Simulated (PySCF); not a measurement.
# Pb²⁺ with other numerical set-ups

Aim: see how much the energy and properties of Pb²⁺ depend on the numerical set-up.

The runs use PySCF 2.14.0; each script names its method and basis.

5 further runs of the same task are left out: 3 for a known fault of the program, 2 that didn't finish.

## 1. The atom

Pb²⁺: 1 atom, charge 2, spin multiplicity 1.

## 2. Base script

Input file input.py:

```python
from pyscf import gto, dft, tdscf

mol = gto.M(
    atom='Pb 0 0 0',
    basis='def2-svpd',
    ecp={'Pb': 'def2-svpd'},
    charge=2,
    spin=0,
    verbose=4,
)
mf = dft.RKS(mol, xc='lda,vwn')
mf.kernel()
td = tdscf.TDA(mf)
td.nstates = 4
td.kernel()
td.analyze(verbose=3)
mf.dip_moment()
print('orbital energies (hartree):', mf.mo_energy[..., max(0, mol.nelec[1]-3):mol.nelec[0]+3].round(4))
```

On the command line:

```bash
$ OMP_NUM_THREADS=1 python input.py
```

Its log is not repeated here.

In short: E(SCF) = -191.788710 Eh, 6 cycles, excitations 12.75, 12.75, 12.75, 19.01 eV.

## 3. Def2-svp

Variant 1 changes basis set: def2-svpd → def2-svp.

input.py, as its differences from that of step 2:

```diff
@@ -4,4 +4,4 @@
     atom='Pb 0 0 0',
-    basis='def2-svpd',
-    ecp={'Pb': 'def2-svpd'},
+    basis='def2-svp',
+    ecp={'Pb': 'def2-svp'},
     charge=2,
```

On the command line:

```bash
$ OMP_NUM_THREADS=1 python input.py
```

The program printed:

```text
PySCF version 2.14.0

[INPUT] verbose = 4
[INPUT] num. atoms = 1
[INPUT] num. electrons = 20
[INPUT] charge = 2
[INPUT] spin (= nelec alpha-beta = 2S) = 0
[INPUT] symmetry False subgroup None
[INPUT] Mole.unit = angstrom
[INPUT] Symbol           X                Y                Z      unit          X                Y                Z       unit  Magmom
[INPUT]  1 Pb     0.000000000000   0.000000000000   0.000000000000 AA    0.000000000000   0.000000000000   0.000000000000 Bohr   0.0

nuclear repulsion = 0
number of shells = 10
number of NR pGTOs = 61
number of NR cGTOs = 26
basis = def2-svp
ecp = {'Pb': 'def2-svp'}

******** <class 'pyscf.dft.rks.RKS'> ********
method = RKS
initial guess = minao
damping factor = 0
level_shift factor = 0
DIIS = <class 'pyscf.scf.diis.CDIIS'>
diis_start_cycle = 1
diis_space = 8
diis_damp = 0
SCF conv_tol = 1e-09
SCF conv_tol_grad = None
SCF max_cycles = 50
direct_scf = True
direct_scf_tol = 1e-13
XC library pyscf.dft.libxc version 7.0.0
    S. Lehtola, C. Steigemann, M. J.T. Oliveira, and M. A.L. Marques.,  SoftwareX 7, 1–5 (2018)
XC functionals = lda,vwn
    P. A. M. Dirac.,  Math. Proc. Cambridge Philos. Soc. 26, 376 (1930)
    F. Bloch.,  Z. Phys. 57, 545 (1929)
    S. H. Vosko, L. Wilk, and M. Nusair.,  Can. J. Phys. 58, 1200 (1980)
radial grids:
    Treutler-Ahlrichs [JCP 102, 346 (1995); DOI:10.1063/1.469408] (M4) radial grids

becke partition: Becke, JCP 88, 2547 (1988); DOI:10.1063/1.454033
pruning grids: <function nwchem_prune>
grids dens level: 3
symmetrized grids: False
atomic radii adjust function: <function treutler_atomic_radii_adjust>
small_rho_cutoff = 0
Set gradient conv threshold to 3.16228e-05
Initial guess from minao.
tot grids = 23232
init E= -169.020049891894
  HOMO = -1.19119175719174  LUMO = -0.714945062250487  gap/eV = 12.95933
cycle= 1 E= -191.508774265518  delta_E= -22.5  |g|= 1.38  |ddm|=   13
  HOMO = -0.928696809031186  LUMO = -0.579358582133051  gap/eV = 9.50598
cycle= 2 E= -191.711979569833  delta_E= -0.203  |g|= 0.658  |ddm|= 2.87
  HOMO = -1.03548674077245  LUMO = -0.651626946271081  gap/eV = 10.44536
cycle= 3 E= -191.787646654279  delta_E= -0.0757  |g|= 0.0521  |ddm|= 0.929
  HOMO = -1.02183092854476  LUMO = -0.642555047296184  gap/eV = 10.32062
cycle= 4 E= -191.788253949483  delta_E= -0.000607  |g|= 0.000595  |ddm|= 0.103
  HOMO = -1.02206232410956  LUMO = -0.642817234066921  gap/eV = 10.31978
cycle= 5 E= -191.788254003662  delta_E= -5.42e-08  |g|= 1.04e-05  |ddm|= 0.000687
  HOMO = -1.02207076319481  LUMO = -0.642823079346317  gap/eV = 10.31986
cycle= 6 E= -191.788254003693  delta_E= -3.17e-11  |g|= 7.5e-08  |ddm|= 4.73e-05
  HOMO = -1.02207074505616  LUMO = -0.642823084565809  gap/eV = 10.31985
Extra cycle  E= -191.788254003693  delta_E= -8.53e-14  |g|= 1.95e-08  |ddm|= 4.41e-07
converged SCF energy = -191.788254003693

******** <class 'pyscf.tdscf.rks.TDA'> for <class 'pyscf.dft.rks.RKS'> ********
nstates = 4 singlet
deg_eia_thresh = 1.000e-03
wfnsym = None
conv_tol = 1e-05
eigh lindep = 1e-12
eigh level_shift = 0
eigh max_cycle = 100

Excitation energies (eV)
[12.74833353 12.74833353 12.74833353 20.25314508]

** Singlet excitation energies and oscillator strengths **
Excited State   1:     12.74833 eV     97.26 nm  f=0.8009
Excited State   2:     12.74833 eV     97.26 nm  f=0.8009
Excited State   3:     12.74833 eV     97.26 nm  f=0.8009
Excited State   4:     20.25315 eV     61.22 nm  f=0.0000

WARN: System has nonzero charge 2; the dipole moment is origin-dependent.
Location of origin: [0. 0. 0.]

Dipole moment(X, Y, Z, Debye):  0.00000,  0.00000, -0.00000
orbital energies (hartree): [-1.3885 -1.3885 -1.0221 -0.6428 -0.6428 -0.6428]
```

Run time: 0.74 s. Hardware: 1 thread of Intel Xeon 6975P-C, shared host.

Outcome: E(SCF) = -191.788254 Eh, 6 cycles, excitations 12.75, 12.75, 12.75, 20.25 eV.

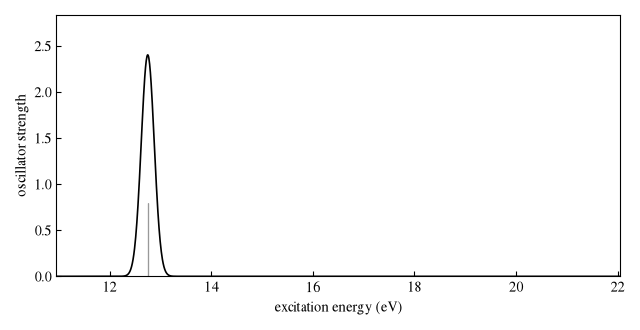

Spectrum from the printed roots. Lines are broadened to a width of 0.30 eV (Gaussian).

## 4. Jorge-tzp-dkh (core potential off, X2C on)

Variant 2 changes basis set: def2-svpd → jorge-tzp-dkh; core potential: on → off; spin-free X2C: off → on. The core potential changes with it: totals don't compare.

input.py, as its differences from that of step 2:

```diff
@@ -4,4 +4,3 @@
     atom='Pb 0 0 0',
-    basis='def2-svpd',
-    ecp={'Pb': 'def2-svpd'},
+    basis='jorge-tzp-dkh',
     charge=2,
@@ -11,2 +10,3 @@
 mf = dft.RKS(mol, xc='lda,vwn')
+mf = mf.sfx2c1e()
 mf.kernel()
@@ -15,3 +15,3 @@
 td.kernel()
-td.analyze(verbose=3)
+td.analyze()
 mf.dip_moment()
```

On the command line:

```bash
$ OMP_NUM_THREADS=1 python input.py
```

The program printed:

```text
[... 4 set-up lines left out, the same as in an earlier log ...]
[INPUT] num. electrons = 80
[... 8 set-up lines left out, the same as in an earlier log ...]
number of shells = 26
number of NR pGTOs = 172
number of NR cGTOs = 88
basis = jorge-tzp-dkh
ecp = {}
[... 1 set-up line left out, the same as in an earlier log ...]
******** <class 'pyscf.x2c.sfx2c1e.sfX2C1eRKS'> ********
method = sfX2C1eRKS
[... 28 set-up lines left out, the same as in an earlier log ...]
******** <class 'pyscf.x2c.sfx2c1e.SpinFreeX2CHelper'> ********
approx = 1e
xuncontract = 1
[... 3 set-up lines left out, the same as in an earlier log ...]
init E= -20854.3893742319
  HOMO = -0.46689872550056  LUMO = -0.172572282238322  gap/eV = 8.00903
cycle= 1 E= -20860.2209490661  delta_E= -5.83  |g|= 0.861  |ddm|= 1.62
  HOMO = -1.00252158702283  LUMO = -0.657337348548965  gap/eV = 9.39294
cycle= 2 E= -20860.2317629108  delta_E= -0.0108  |g|= 0.145  |ddm|= 1.43
  HOMO = -0.988801603116809  LUMO = -0.644774873432122  gap/eV = 9.36144
cycle= 3 E= -20860.2318150195  delta_E= -5.21e-05  |g|= 0.133  |ddm|= 0.104
  HOMO = -0.986393168034739  LUMO = -0.64305335473086  gap/eV = 9.34275
cycle= 4 E= -20860.2323195735  delta_E= -0.000505  |g|= 0.0059  |ddm|= 0.0795
  HOMO = -0.986996378862888  LUMO = -0.643458351693041  gap/eV = 9.34815
cycle= 5 E= -20860.2323224677  delta_E= -2.89e-06  |g|= 0.00132  |ddm|= 0.0109
  HOMO = -0.986950467858887  LUMO = -0.643429452386688  gap/eV = 9.34768
cycle= 6 E= -20860.2323225929  delta_E= -1.25e-07  |g|= 7.73e-06  |ddm|= 0.00156
  HOMO = -0.986948124091979  LUMO = -0.643427354055915  gap/eV = 9.34768
cycle= 7 E= -20860.2323225929  delta_E= -2.55e-11  |g|= 2.64e-07  |ddm|= 1.39e-05
  HOMO = -0.986948086868236  LUMO = -0.643427322904279  gap/eV = 9.34768
Extra cycle  E= -20860.2323225929  delta_E=    0  |g|= 3.13e-07  |ddm|= 4.62e-07
converged SCF energy = -20860.2323225929

******** <class 'pyscf.tdscf.rks.TDA'> for <class 'pyscf.x2c.sfx2c1e.sfX2C1eRKS'> ********
nstates = 4 singlet
deg_eia_thresh = 1.000e-03
wfnsym = None
conv_tol = 1e-05
eigh lindep = 1e-12
eigh level_shift = 0
eigh max_cycle = 100

Excitation energies (eV)
[11.38353757 11.38353757 11.38353757 18.88179439]

** Singlet excitation energies and oscillator strengths **
Excited State   1:     11.38354 eV    108.92 nm  f=0.7110
      40 -> 41        0.64504
      40 -> 42       -0.25213
Excited State   2:     11.38354 eV    108.92 nm  f=0.7110
      40 -> 41       -0.24888
      40 -> 42       -0.64824
Excited State   3:     11.38354 eV    108.92 nm  f=0.7110
      40 -> 43        0.69119
Excited State   4:     18.88179 eV     65.66 nm  f=0.0000
      40 -> 44       -0.70648

** Transition electric dipole moments (AU) **
state          X           Y           Z        Dip. S.      Osc.
  1         1.4229     -0.6718     -0.2709      2.5494      0.7110
  2        -0.7098     -1.4124     -0.2254      2.5494      0.7110
  3         0.1448     -0.3213      1.5573      2.5494      0.7110
  4        -0.0000      0.0000      0.0000      0.0000      0.0000

** Transition velocity dipole moments (imaginary part, AU) **
state          X           Y           Z        Dip. S.      Osc.
  1         0.1692     -0.0799     -0.0322      0.0361      0.0575
  2        -0.0844     -0.1680     -0.0268      0.0361      0.0575
  3         0.0172     -0.0382      0.1852      0.0361      0.0575
  4        -0.0000      0.0000      0.0000      0.0000      0.0000

** Transition magnetic dipole moments (imaginary part, AU) **
state          X           Y           Z
  1         0.0000      0.0000     -0.0000
  2         0.0000     -0.0000      0.0000
  3         0.0000      0.0000      0.0000
  4         0.0000      0.0000     -0.0000
Dipole moment(X, Y, Z, Debye):  0.00000,  0.00000, -0.00000
orbital energies (hartree): [-1.3995 -1.3995 -0.9869 -0.6434 -0.6434 -0.6434]
```

Run time: 3.5 s. Hardware: 1 thread of Intel Xeon 6975P-C, shared host; peak memory 0.22 GiB.

Outcome: E(SCF) = -20860.232323 Eh, 7 cycles, excitations 11.38, 11.38, 11.38, 18.88 eV.

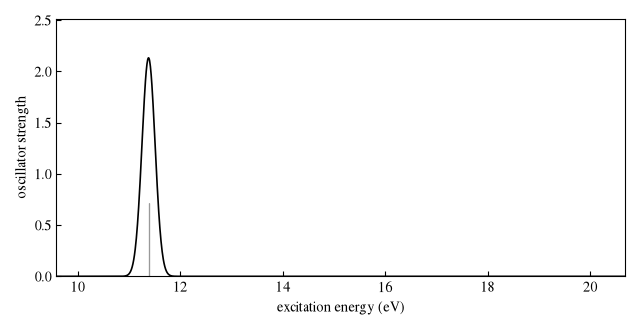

The absorption lines that the run found. Lines are broadened to a width of 0.30 eV (Gaussian).

## 5. Density fitting auto

Variant 3 changes density fitting: none → auto.

input.py, as its differences from that of step 2:

```diff
@@ -11,2 +11,3 @@
 mf = dft.RKS(mol, xc='lda,vwn')
+mf = mf.density_fit()
 mf.kernel()
```

On the command line:

```bash
$ OMP_NUM_THREADS=1 python input.py
```

The program printed:

```text
[... 13 set-up lines left out, the same as in an earlier log ...]
number of shells = 12
number of NR pGTOs = 67
number of NR cGTOs = 32
basis = def2-svpd
ecp = {'Pb': 'def2-svpd'}
[... 1 set-up line left out, the same as in an earlier log ...]
******** <class 'pyscf.df.df_jk.DFRKS'> ********
method = DFRKS
[... 10 set-up lines left out, the same as in an earlier log ...]
direct_scf = False
[... 18 set-up lines left out, the same as in an earlier log ...]
init E= -168.959763592123
  HOMO = -1.19414147969061  LUMO = -0.715049628495291  gap/eV = 13.03675
cycle= 1 E= -191.482939232553  delta_E= -22.5  |g|= 1.44  |ddm|= 13.3
  HOMO = -0.922584481846909  LUMO = -0.574743149430067  gap/eV = 9.46524
cycle= 2 E= -191.69779071404  delta_E= -0.215  |g|= 0.73  |ddm|= 4.19
  HOMO = -1.03478695642106  LUMO = -0.650670372573204  gap/eV = 10.45234
cycle= 3 E= -191.788103491248  delta_E= -0.0903  |g|= 0.053  |ddm|= 1.25
  HOMO = -1.02175243253958  LUMO = -0.642357308304602  gap/eV = 10.32387
cycle= 4 E= -191.788717277911  delta_E= -0.000614  |g|= 0.000834  |ddm|= 0.139
  HOMO = -1.02211068315826  LUMO = -0.642726831267457  gap/eV = 10.32356
cycle= 5 E= -191.788717391787  delta_E= -1.14e-07  |g|= 1.05e-05  |ddm|= 0.00069
  HOMO = -1.02211905404732  LUMO = -0.642732834813911  gap/eV = 10.32362
cycle= 6 E= -191.788717391814  delta_E= -2.74e-11  |g|= 9.37e-08  |ddm|= 5.62e-05
  HOMO = -1.02211902533669  LUMO = -0.642732830553419  gap/eV = 10.32362
Extra cycle  E= -191.788717391815  delta_E= -8.53e-14  |g|= 2.42e-08  |ddm|= 5.58e-07
converged SCF energy = -191.788717391815

******** <class 'pyscf.tdscf.rks.TDA'> for <class 'pyscf.df.df_jk.DFRKS'> ********
nstates = 4 singlet
deg_eia_thresh = 1.000e-03
wfnsym = None
conv_tol = 1e-05
eigh lindep = 1e-12
eigh level_shift = 0
eigh max_cycle = 100

Excitation energies (eV)
[12.74972908 12.74972908 12.74972908 19.01031075]

** Singlet excitation energies and oscillator strengths **
Excited State   1:     12.74973 eV     97.24 nm  f=0.8022
Excited State   2:     12.74973 eV     97.24 nm  f=0.8022
Excited State   3:     12.74973 eV     97.24 nm  f=0.8022
Excited State   4:     19.01031 eV     65.22 nm  f=0.0000

WARN: System has nonzero charge 2; the dipole moment is origin-dependent.
Location of origin: [0. 0. 0.]

Dipole moment(X, Y, Z, Debye): -0.00000, -0.00000,  0.00000
orbital energies (hartree): [-1.3891 -1.3891 -1.0221 -0.6427 -0.6427 -0.6427]
```

Run time: 1.1 s. Hardware: 1 thread of Intel Xeon 6975P-C, shared host.

Result: E(SCF) = -191.788717 Eh (-0.0002 eV from the base), 6 cycles, excitations 12.75, 12.75, 12.75, 19.01 eV.

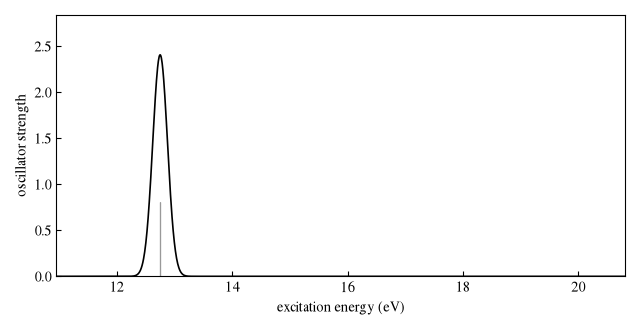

The absorption lines that the run found. Lines are broadened to a width of 0.30 eV (Gaussian).

[end of part 1 of 2]
